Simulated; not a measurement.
# Valence spectra of Li₇Ge₂ from ultraviolet to X-rays

Li₇Ge₂ in the orthorhombic space group Cmmm, a = 9.114 Å, b = 13.072 Å and c = 4.458 Å. An r²SCAN calculation by the program (a plane-wave cutoff of 500 eV and 6 × 6 × 8 k-points); the density of states was taken on 8 × 8 × 12 k-points. Each shell's density of states is weighted with its atomic cross section and its angular factor (unpolarised light, analyser at 90°) and broadened (Gaussian of 0.2 eV, Lorentzian of 0.1 eV growing by 0.08 eV per eV of depth).

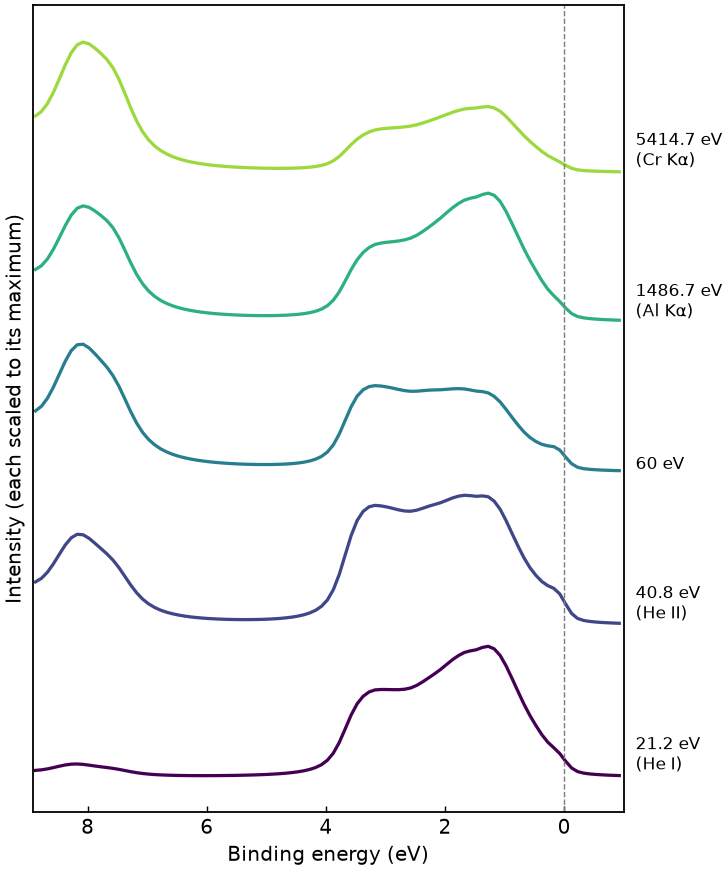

Shares of the plotted intensity:

| photon energy | Ge 4p (%) | Ge 4s (%) | Li 2s (%) | Ge 3d (%) |
| --- | --- | --- | --- | --- |
| 21.2 eV (He I) | 80 | 0 | 19 | 0 |
| 40.8 eV (He II) | 42 | 17 | 38 | 2 |
| 60 eV | 23 | 33 | 34 | 9 |
| 1486.7 eV (Al Kα) | 57 | 37 | 1 | 6 |
| 5414.7 eV (Cr Kα) | 39 | 60 | 0 | 1 |

The strongest peak in the plot lies at 1.3 eV for 21.2 eV photons and at 8.1 eV for 60 eV photons. Ge 4s gives 0 % of the plotted intensity at 21.2 eV and 60 % at 5414.7 eV. Another strong line lies outside the plot: Ge 3d at 24.3 eV (with 40.8, 60, 1486.7 and 5414.7 eV photons). Measured levels of such inner shells lie deeper. With the lifetime broadening chosen here, its tail reaches into the plot and counts in the shares. Deeper filled states (mostly Ge 4s, near 9.4 eV) aren't shown.

Measured spectra hold satellites and a background too, and their peaks are shifted by self-energy effects. The run says nothing on whether this crystal structure is the stable one.

The run (SCF, states at listed k-points, bands and DOS, r2SCAN, Li7Ge2, 18 atoms, k-mesh 6×6×8, cutoff 500 eV, dense mesh 8×8×12) took 2.6 min on 4 threads of Arm Neoverse V1, shared host.
